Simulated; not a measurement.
# Dielectric function and optical constants of Ba2HN

Wanted: where Ba2HN starts to absorb, how strongly, and its refractive index.

Calculated with an electronic-structure code; DFT, PBE, plane-wave PAW, default files, scalar-relativistic, independent-particle optical response without local fields.

## Step 1: Set-up

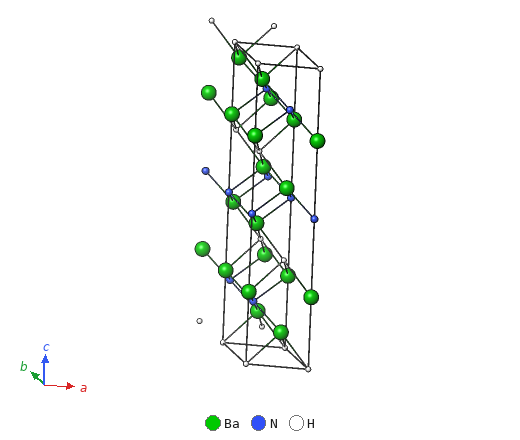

The cell as given, slightly off an axis (barium green, nitrogen blue, hydrogen white). 1×2×1 cells are drawn. This picture shows the conventional cell, with its axes. Bonds to atoms that aren't drawn are left out. Some periodic images of atoms are drawn too.

## Step 2: Ground state and bands

First the ground state: is it a metal or has it a gap?

This step: DFT, PBE, plane-wave PAW, default files, scalar-relativistic, ground state.

input.yaml

```yaml
crystal:
  lattice:
    - [2.013, 1.1622060919, 6.831]
    - [-2.013, 1.1622060919, 6.831]
    - [0.0, -2.3244121838, 6.831]
  atoms:
    - { symbol: Ba, position: [0.75996, 0.75996, 0.75996] }
    - { symbol: Ba, position: [0.24004, 0.24004, 0.24004] }
    - { symbol: "N", position: [0.5, 0.5, 0.5] }
    - { symbol: H, position: [0.0, 0.0, 0.0] }
kpoints:
  mp_grid: { grid: [7, 7, 7] }
  band_path:
    path:
      - [[0.0, 0.0, 0.0], [0.5, 0.0, 0.0], [0.5, 0.18596441, -0.18596441]]
      - [[0.81403559, 0.5, 0.18596441], [0.5, 0.5, 0.5], [0.0, 0.0, 0.0], [0.3429822, 0.0, -0.3429822]]
      - [[0.6570178, 0.3429822, 0.0], [0.5, 0.5, 0.0], [0.6570178, 0.6570178, 0.18596441], [0.5, 0.5, 0.5]]
      - [[0.5, 0.0, 0.0], [0.81403559, 0.3429822, 0.3429822]]
    npoints: 6
scf:
  occupations: { method: fermi_dirac, width: 0.05 }
  n_extra_bands: 8
hamiltonian:
  xc: pbe
  pseudopotentials: { kind: paw }
output:
  forces: true
  stress: true
  populations: true
  write_bands: true
  write_density: true
  write_potential: true
  elf: true
  volumetric_format: npy
```

Command:

```console
dft run input.yaml --threads 4 --pin off --max-ram 8192MiB --backend cpu --events-out ev --progress --plain --runs-dir out
```

Numbers of over 12 decimals in the logs are rounded to 6 here.

The program printed:

```text
basis.fft_grid_basis auto: the FFT boxes are laid along the combinations [[1, -1, 0], [0, 1, 0], [0, -1, 1]] of the cell's own vectors, 4.026, 7.216 and 4.026 Å long. The dense box has 27×50×27 points. Along the cell's own vectors, as sized, it would have 50×50×50, 3.43 times as many. Of the 12 symmetry operations that the crystal satisfies within crystal.symmetry.tolerance (time reversal apart; of a slab, those that [...]
scf.n_extra_bands = 8 over 13 filled bands (N_el = 26.0): the run solves 21 bands
Engine: dft, x86_64-unknown-linux-gnu
Pseudopotentials: kind: paw
Pseudopotential: Ba, paw, valence charge 10, recommended cutoff 420 eV (normal), Ba.paw
Pseudopotential: N, paw, valence charge 5, recommended cutoff 420 eV (normal), N.paw
Pseudopotential: H, paw, valence charge 1, recommended cutoff 420 eV (normal), H.paw
Functional definition: PBE
  parameter kappa = 0.804
  parameter beta = 0.066725
  exchange = pbe_x(kappa = kappa, mu = beta*pi^2/3)
  correlation = pbe_c(beta = beta)
Crystal: 4 atoms, lattice volume = 95.888 Å³
Basis set: ecut = 420 eV, 1895 PW (Γ), FFT grids on a1−a2, a2, −a2+a3, exchange–correlation on 54×100×54 points (8 copies of the dense FFT grid, shifted against one another)
Bands: 21, of which v1, the nominal top of the filled ones, is band 13 counted from 1 (12 counted from 0)
Symmetry: 12 space group operations
Space group: R-3m (ITA 166), of the structure as read, at distance tolerance 4.6e-5 Å
k-points: 44 of 343
Non-local potential: Ba, projectors of the file, l = 0: 3, l = 1: 2, l = 2: 2, l = 3: 2
Non-local potential: N, projectors of the file, l = 0: 2, l = 1: 2, l = 2: 1
Non-local potential: H, projectors of the file, l = 0: 2, l = 1: 1
PAW form: soft (Blöchl's): semilocal exchange-correlation on the pseudo side does not see the compensation charge
PAW one-centre angular grid: Ba, 194 points (default); XC on 64 Gauss nodes
PAW one-centre angular grid: N, 110 points (default); XC on 64 Gauss nodes
PAW one-centre angular grid: H, 110 points (default); XC on 64 Gauss nodes
Initial density: superposition of atomic densities (neutral atoms: chi_scale 0, normalization atom), corrected by the library's trained network
Initial wavefunctions: pseudopotential atomic-orbital guess
Functional: x = pbe(κ = 0.804, μ = 0.219515), c = pbe(β = 0.066725)
SCF iter   1: F=—  HF=-12300.989060 eV  |F-HF|=—  |Δ(HF+E_count)|=         —  Δρ=1.59e-3  dr2=2.65e-3  ethr=1.77e-3  ⟨swp⟩=7.4  Hψ=5816  notcnv=0  defer=23
preconditioner: auto → Resta (q_TF=auto, 2.195 Å⁻¹)  ε∞=3.1  [insulator: Δε(μ)=1.212 eV  Ē_g=12.262 eV  σ=0.050 eV  W_gap=1.00  n_scr=22 (ndim 8)  ℏωp=17.8 eV  f_vac=0.000  D(μ)=0.00/eV (n_scr^D=0)  ε∞_Penn≈3.1]
SCF iter   2: F=—  HF=-12300.989689 eV  |F-HF|=—  |Δ(HF+E_count)|=   6.29e-4  Δρ=7.58e-4  dr2=1.10e-3  ethr=1.02e-5  ⟨swp⟩=2.0  Hψ=1633  notcnv=0  defer=44
SCF iter   3: F=—  HF=-12300.989710 eV  |F-HF|=—  |Δ(HF+E_count)|=   2.03e-5  Δρ=3.99e-4  dr2=2.57e-4  ethr=4.23e-6  ⟨swp⟩=2.2  Hψ=934  notcnv=0  defer=44
SCF iter   4: F=—  HF=-12300.989828 eV  |F-HF|=—  |Δ(HF+E_count)|=   1.18e-4  Δρ=1.12e-4  dr2=2.03e-5  ethr=9.90e-7  ⟨swp⟩=2.1  Hψ=1245  notcnv=0  defer=44
SCF iter   5: F=—  HF=-12300.989840 eV  |F-HF|=—  |Δ(HF+E_count)|=   1.26e-5  Δρ=2.54e-5  dr2=1.53e-6  ethr=7.82e-8  ⟨swp⟩=3.0  Hψ=1422  notcnv=0  defer=44
SCF iter   6: F=—  HF=-12300.989840 eV  |F-HF|=—  |Δ(HF+E_count)|=   1.90e-7  Δρ=7.81e-6  dr2=1.56e-7  ethr=5.88e-9  ⟨swp⟩=2.7  Hψ=1447  notcnv=0  defer=44
SCF iter   7: F=-12300.989840 eV  HF=-12300.989840 eV  |F-HF|=1.48e-8  |Δ(HF+E_count)|=   1.04e-8  Δρ=2.37e-6  dr2=1.91e-8  ethr=3.85e-10  ⟨swp⟩=13.0  Hψ=6910  notcnv=0
SCF 1 converged in 7 iterations: F = -12300.989840 eV  dr2 = 1.91e-8
  greatest PAW one-centre occupation: 0.956 electrons in one spin orbital (limit 2), on the Ba atom at site 1 (counted from 0), in its partial waves of l = 0
NSCF: frozen V_eff on 58 k-points
SCF converged after 7 iterations
Free energy (F): -12300.989840 eV
Harris-Foulkes:  -12300.989840 eV  (|F-HF|=1.48e-8)
Internal energy: -12300.989839 eV  (E = F + TS)
E sigma→0 (E₀):  -12300.989839 eV
Entropy (-TS):   -0.000001 eV (-0.000 meV/atom)
Fermi energy:    8.381886 eV
--- Per-component energies (eV) ---
  E_band       = -79.854409
  E_kinetic    = 479.436974
  E_local      = -901.943892  (includes V_loc(G=0)·N_el)
  E_nonlocal   = 161.512296
  E_hartree    = 316.291005
  E_xc         = -406.641421
  E_vxc        = -361.123985  (∫ρ·V_xc dr)
  E_paw        = -10578.728722  (= ΣΔE_a)
  E_vpaw       = -90.314004  (= ΣTr[D̂ρ^β])
  E_aug_tail   = -0.001006  (compensation charges beyond the density's cutoff)
  E_ewald      = -1370.915073
  E_smearing   = -0.000001  (= −TS)
  E_closure    = 0.000000  (closes the sum)
  Σ components = -12300.989840   (vs F -12300.989840, Δ=0.00e0)
--- Forces (eV/Å), atoms counted from 1 ---
  atom   1  Ba     0.00000000    -0.00000000     0.06890569
  atom   2  Ba     0.00000000     0.00000000    -0.06890569
  atom   3  N     -0.00000000     0.00000000    -0.00000000
  atom   4  H      0.00000000     0.00000000    -0.00000000
  max |Σ_I F_I| component: 1.79e-29 eV/Å
--- Stress (GPa, compression-positive) ---
        0.076770       0.000000       0.000000
        0.000000       0.076770       0.000000
        0.000000      -0.000000       0.404562
  P = ⅓ Tr σ = 0.1860 GPa (1.860 kbar)
--- Band table (eV; the first three rows and the last of 44) ---
  k-point 0: bands = [... 9 lower, 4.8536, 6.2972, 7.1277, 7.1277, 10.9341, 11.0723, 11.3566, 11.3566, ... 4 higher]
  k-point 1: bands = [... 9 lower, 4.8515, 6.5991, 7.2174, 7.3308, 10.3776, 10.9069, 11.2454, 11.5607, ... 4 higher]
  k-point 2: bands = [... 9 lower, 5.0711, 7.0329, 7.3713, 7.3726, 9.7366, 10.4550, 11.1576, 12.0264, ... 4 higher]
  k-point 43: bands = [... 9 lower, 4.9417, 6.9216, 7.1052, 7.2256, 9.9241, 10.1887, 11.3608, 11.8663, ... 4 higher]
--- Löwdin populations: 4 sites ---
  site symbol       q [e]
     0     Ba      8.4360
     1     Ba      8.4360
     2      N      6.6902
     3      H      1.6370
  spilling = 0.030800 (of n_electrons = 26.000000)
```

Wall time 1.8 s (4 threads of Intel Xeon Platinum 8488C (Sapphire Rapids), shared host); peak memory 0.48 GiB.

This step gave:

```
free energy                  : -12300.9898 eV
Fermi energy                 : 8.382 eV
gap by band count            : 1.210 eV
electrons                    : 26
symmetry operations          : 12
pressure                     : 0.1860 GPa
volume                       : 95.89 Å³
gap on the path              : 1.083 eV
least direct gap on the path : 1.365 eV
```

There is a gap, 1.08 eV on the path, so no carriers' term is needed. The cell is left with a pressure of 0.2 GPa and forces up to 0.07 eV/Å, as it stands unrelaxed at this level.

Electronic bands along the path, in eV, zero at the Fermi level; v1 is the highest filled band, c1 the lowest empty one:

```csv
point,v4,v3,v2,v1,c1,c2,c3,c4
Γ,-3.53,-2.08,-1.25,-1.25,2.55,2.69,2.98,2.98
L,-3.16,-1.34,-0.92,-0.59,0.81,1.95,2.60,3.77
B1,-3.11,-1.05,-0.88,-0.74,1.32,1.65,2.79,2.99
jump to B,-3.11,-1.05,-0.88,-0.74,1.32,1.65,2.79,2.99
Z,-3.60,-1.50,-1.23,-1.23,1.10,2.77,3.11,3.11
Γ,-3.53,-2.08,-1.25,-1.25,2.55,2.69,2.98,2.98
X,-3.09,-1.07,-0.84,-0.80,1.32,1.72,2.77,2.97
jump to Q,-3.09,-1.07,-0.84,-0.80,1.32,1.72,2.77,2.97
F,-2.98,-1.80,-1.01,-0.88,0.50,1.96,3.40,4.15
P1,-3.04,-1.71,-0.99,-0.77,0.59,1.84,3.25,4.18
Z,-3.60,-1.50,-1.23,-1.23,1.10,2.77,3.11,3.11
jump to L,-3.16,-1.34,-0.92,-0.59,0.81,1.95,2.60,3.77
P,-3.04,-1.71,-0.99,-0.77,0.59,1.84,3.25,4.18
```

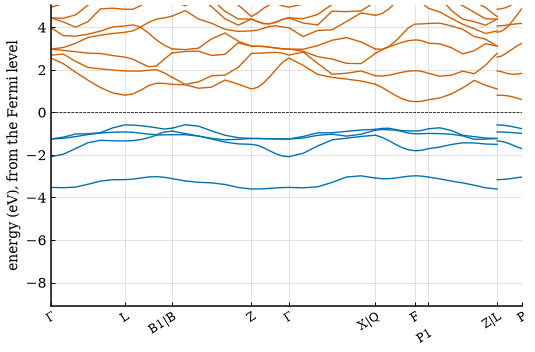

Electronic bands along the path; lines of filled and empty bands in two colours.

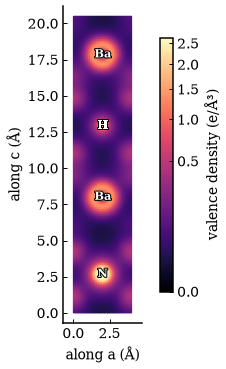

Valence density in the ac plane of the conventional cell at fractional y = 0.000, with atoms of Ba and N and H within 0.2 Å of it. It is the smooth field of the valence electrons, not physical close to the nuclei. The map starts off the cell's origin, so that atoms lie inside it. The colour scale is stretched toward low values.

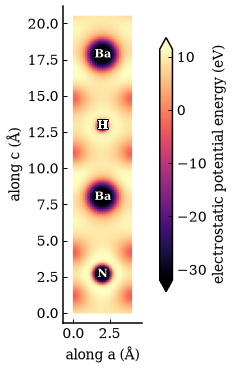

Electrostatic potential energy in the ac plane of the conventional cell at fractional y = 0.000, with atoms of Ba and N and H within 0.2 Å of it. With pseudopotentials it is smooth inside the atoms' cores, unlike the true potential. The map starts off the cell's origin, so that atoms lie inside it.

## Step 3: Spectrum

The spectrum is a sum over vertical transitions between filled and empty bands at the fixed density, so many empty bands are needed.

This step: DFT, PBE, plane-wave PAW, default files, scalar-relativistic, independent-particle optical response without local fields.

input.yaml, the sections that differ from step 2:

```yaml
kpoints:
  mp_grid: { grid: [7, 7, 7] }
scf:
  occupations: { method: fixed }
output:
  optics:
    e_range: [0, 20]
    de: 0.05
    sigma: 0.15
    nscf_kmesh: { grid: [8, 8, 8] }
    bands: { spectra_wanted_up_to: 20 }
# crystal, hamiltonian: as in step 2
```

The program printed:

```text
[...]
Crystal: 4 atoms, lattice volume = 95.888 Å³
Basis set: ecut = 420 eV, 1895 PW (Γ), FFT grids on a1−a3, a2−a3, a3
Bands: 17, of which v1, the nominal top of the filled ones, is band 13 counted from 1 (12 counted from 0)
Symmetry: 12 space group operations
[...]
k-points: 44 of 343
[...]
SCF iter   1: F=—  HF=-12300.989809 eV  |F-HF|=—  |Δ(HF+E_count)|=         —  Δρ=1.45e-3  dr2=1.87e-3  ethr=1.77e-3  ⟨swp⟩=4.9  Hψ=3650  notcnv=0  defer=84
[...]
SCF iter  10: F=-12300.989849 eV  HF=-12300.989849 eV  |F-HF|=5.46e-12  |Δ(HF+E_count)|=  1.46e-11  Δρ=1.91e-8  dr2=4.33e-13  ethr=1.00e-12  ⟨swp⟩=5.1  Hψ=3336  notcnv=0
SCF 1 converged in 10 iterations: F = -12300.989849 eV  dr2 = 4.33e-13
[...]
NSCF: frozen V_eff on 65 k-points
[...]
output.optics: what the bands over the 57 summed would add to eps1, eps2 and the energy-loss function is held between a lower and an upper bound (10 Lanczos steps). eps1, eps2 and their loss function (loss_summed_bands) are given on every row as the summed bands alone make them. Along an axis, on a row where the two bounds hold the loss function to about 1 % of the greater of itself and 0.5 % of |1/eps|, its cell (loss_completed) is given, with the completed eps1 and eps2 that it is formed of (a cell that is left empty reads nan in the table and null in the record). The two bounds hold it so along every axis on all 401 rows up to 20.000 eV. [rest of the remark cut]
SCF converged after 10 iterations
Free energy (F): -12300.989849 eV
[...]
Internal energy: -12300.989849 eV  (E = F + TS)
E sigma→0 (E₀):  -12300.989849 eV
Fermi energy:    7.741249 eV
[...]
--- Band table (eV; the first three rows and the last of 44) ---
  k-point 0: bands = [... 9 lower, 4.8536, 6.2972, 7.1278, 7.1278, 10.9341, 11.0723, 11.3567, 11.3567]
  k-point 1: bands = [... 9 lower, 4.8515, 6.5992, 7.2175, 7.3308, 10.3777, 10.9069, 11.2454, 11.5607]
  k-point 2: bands = [... 9 lower, 5.0711, 7.0329, 7.3714, 7.3727, 9.7366, 10.4550, 11.1576, 12.0265]
  k-point 43: bands = [... 9 lower, 4.9416, 6.9216, 7.1053, 7.2256, 9.9241, 10.1888, 11.3608, 11.8664]
```

It took 29 s on 4 threads; peak memory 1.4 GiB; 1.9 min of CPU time.

Read-outs, printed or worked out from the files:

| Item | Value |
| --- | --- |
| electronic dielectric constant ε∞, mean over x, y and z (by symmetry where fewer were run) | 7.243 |
| absorption onset, first axis (α over 10⁴ cm⁻¹, or the direct gap if that lies higher) | 1.378 eV |
| main peak of Im epsilon, first axis | 3.088 eV |
| photocurrent from vertical transitions in a film 500 nm thick on a perfect mirror (two passes), AM1.5G, no front reflection, all carriers collected | 32.55 mA/cm² |
| least direct gap on the mesh | 1.378 eV |
| bands summed | 57 |
| spectra valid up to | 21.17 eV |
| program's estimate of the k-sum error in Im epsilon | 0.22 % |
| electrons in the f-sum | 23.47 |

The Im ε has structure finer than the step of the table below, so its rows give means over 1 eV, whole bins alone (the curve runs from 0 to 20 eV). Peaks (eV: height): E ∥ x or y 3.1: 7.30, 4.8: 6.75, 13.7: 3.20, 15.2: 2.66; E ∥ z 2.4: 13.0, 6.8: 5.62, 14.3: 3.55.

The Im ε by photon energy; means over each step:

```csv
photon energy (eV),E ∥ x or y,E ∥ z
1,0.122,0.133
2,4.17,5.23
3,6.56,7.08
4,5.15,3.09
5,5.77,3.72
6,4.01,5.30
7,3.27,5.16
8,2.52,2.47
9,1.74,1.29
10,1.34,0.974
11,0.525,0.369
12,0.804,0.531
13,0.972,0.804
14,2.62,2.71
15,2.23,2.13
16,2.30,2.46
17,1.93,2.23
18,1.98,2.16
19,2.06,2.33
```

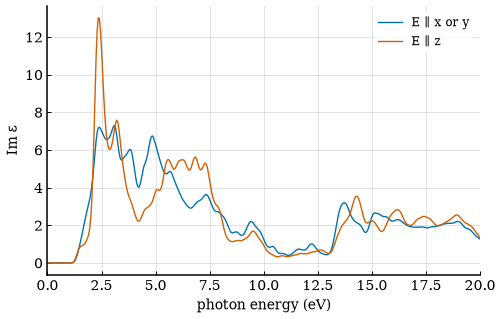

Im ε against photon energy.

Re ε against photon energy:

```csv
photon energy (eV),E ∥ x or y,E ∥ z
0,7.24,7.25
2,10.4,13.2
4,2.32,1.82
6,0.183,2.62
8,-0.0876,-1.64
10,-0.158,-0.127
12,1.71,1.65
14,1.09,2.79
16,0.746,1.34
18,0.508,0.240
20,-0.442,-0.871
```

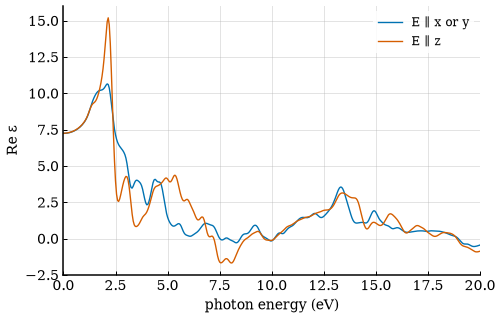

Re ε against photon energy.

The loss function −Im 1/ε at q → 0 has structure finer than the step of the table below, so its rows give means over 1 eV, whole bins alone (the curve runs from 0 to 20 eV). Peaks (eV: height): E ∥ x or y 8.6: 0.620, 10.2: 1.13, 10.6: 1.14, 14.6: 0.402; E ∥ z 8.7: 0.850, 10.2: 1.69.

Table of loss function −Im 1/ε at q → 0 by energy loss; means over each step:

```csv
energy loss (eV),E ∥ x or y,E ∥ z
1,0.00136,0.00156
2,0.0344,0.0248
3,0.0959,0.122
4,0.136,0.206
5,0.155,0.123
6,0.253,0.157
7,0.288,0.188
8,0.409,0.342
9,0.529,0.744
10,0.792,1.08
11,0.546,0.381
12,0.265,0.178
13,0.116,0.117
14,0.301,0.196
15,0.320,0.385
16,0.401,0.321
17,0.486,0.409
18,0.478,0.456
19,0.478,0.416
```

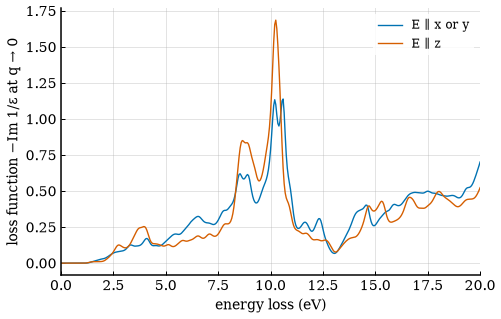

Loss function −Im 1/ε at q → 0, plotted against energy loss.

The reflectivity at normal incidence has structure finer than the step of the table below, so its rows give means over 1 eV, whole bins alone (the curve runs from 0 to 20 eV). Peaks (eV: height): E ∥ x or y 2.3: 32.2, 5.0: 30.5, 7.5: 25.4, 9.9: 20.9, 13.8: 17.1, 19.8: 28.3; E ∥ z 2.4: 41.0, 3.3: 32.6, 8.2: 44.8, 10.0: 20.6, 14.4: 19.7, 16.4: 18.8.

Table of reflectivity at normal incidence by photon energy; means over each step:

```csv
photon energy (eV),E ∥ x or y (%),E ∥ z (%)
1,23.3,23.3
2,29.7,33.5
3,28.7,30.9
4,24.3,17.2
5,28.3,19.5
6,25.5,25.7
7,20.6,30.9
8,23.3,39.5
9,13.4,15.7
10,16.1,16.0
11,2.87,1.29
12,3.38,2.52
13,7.16,6.17
14,14.7,15.1
15,12.5,13.0
16,15.7,14.8
17,14.6,15.2
18,15.1,17.6
19,21.7,23.8
```

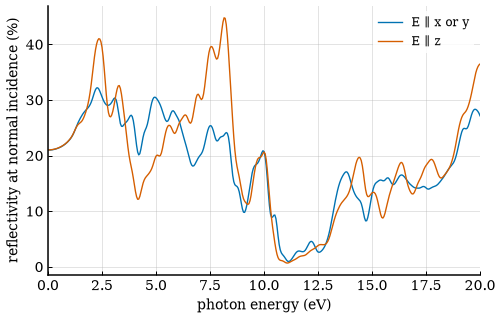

Reflectivity at normal incidence, plotted against photon energy.

The refractive index n and extinction k by photon energy:

```csv
photon energy (eV),"n, E ∥ x or y","k, E ∥ x or y","n, E ∥ z","k, E ∥ z"
0.0,2.69,0,2.69,0
2.5,2.93,1.20,2.83,2.01
5.0,1.99,1.58,2.20,0.863
7.5,1.30,1.30,1.23,1.77
10.0,0.744,0.844,0.641,0.733
12.5,1.27,0.260,1.41,0.232
15.0,1.56,0.793,1.33,0.841
17.5,1.10,0.848,1.20,1.02
20.0,0.672,0.946,0.607,1.11
```

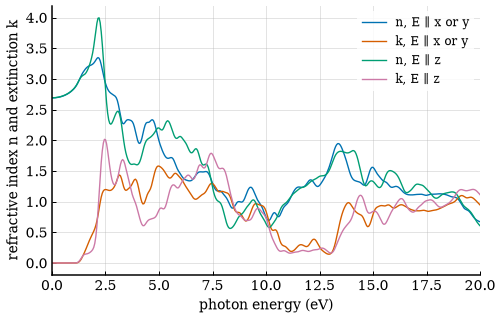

Refractive index n and extinction k, plotted against photon energy.

Optical constants at common wavelengths, from n + ik = √ε:

```csv
wavelength (nm),n xy,k xy,R (%) xy,1/α xy,n z,k z,R (%) z,1/α z
1064,2.91,0.003,23.8,25 µm,2.91,0.005,23.9,15 µm
800,3.16,0.198,27.1,322 nm,3.08,0.144,26.1,442 nm
633,3.26,0.525,29.2,96 nm,3.55,0.266,31.6,189 nm
450,2.77,1.186,29.0,30 nm,2.26,1.441,28.9,25 nm
405,2.64,1.377,30.3,23 nm,2.47,1.377,29.1,23 nm
365,2.29,1.201,25.3,24 nm,1.89,1.620,31.1,18 nm
308,1.98,1.253,24.2,20 nm,1.61,0.827,14.1,30 nm
```

Rows near the edge hang on the gap, which this functional as a rule makes too small, and phonon-assisted absorption is left out.

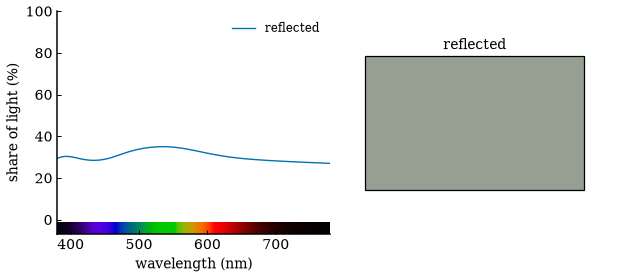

Light reflected across the visible range, with the colour that it makes of daylight (sRGB).

In reflection the computed colour is faintly green: x = 0.313, y = 0.348, luminous reflectivity 33 %.

The f-sum over the summed bands holds 23.5 of the cell's 26 electrons outside the frozen cores, 16 of which lie in bands more than 12 eV below the Fermi level, whose transitions come at higher energies. Up to 20 eV the strength has a mean oscillator energy of 6.7 eV, well above the main peak, so higher transitions carry much of it.

(Continued in part 2 of 2.)

[Logs are printed without paths, hosts, clocks, repeated set-up lines and the standing remarks that a program may print on its own settings, such as how far it seeks lower states.]

[Hosts, paths, dates, database ids (printed as entryN), source tags and the programs' standing remarks are cut or masked in the printed files.]
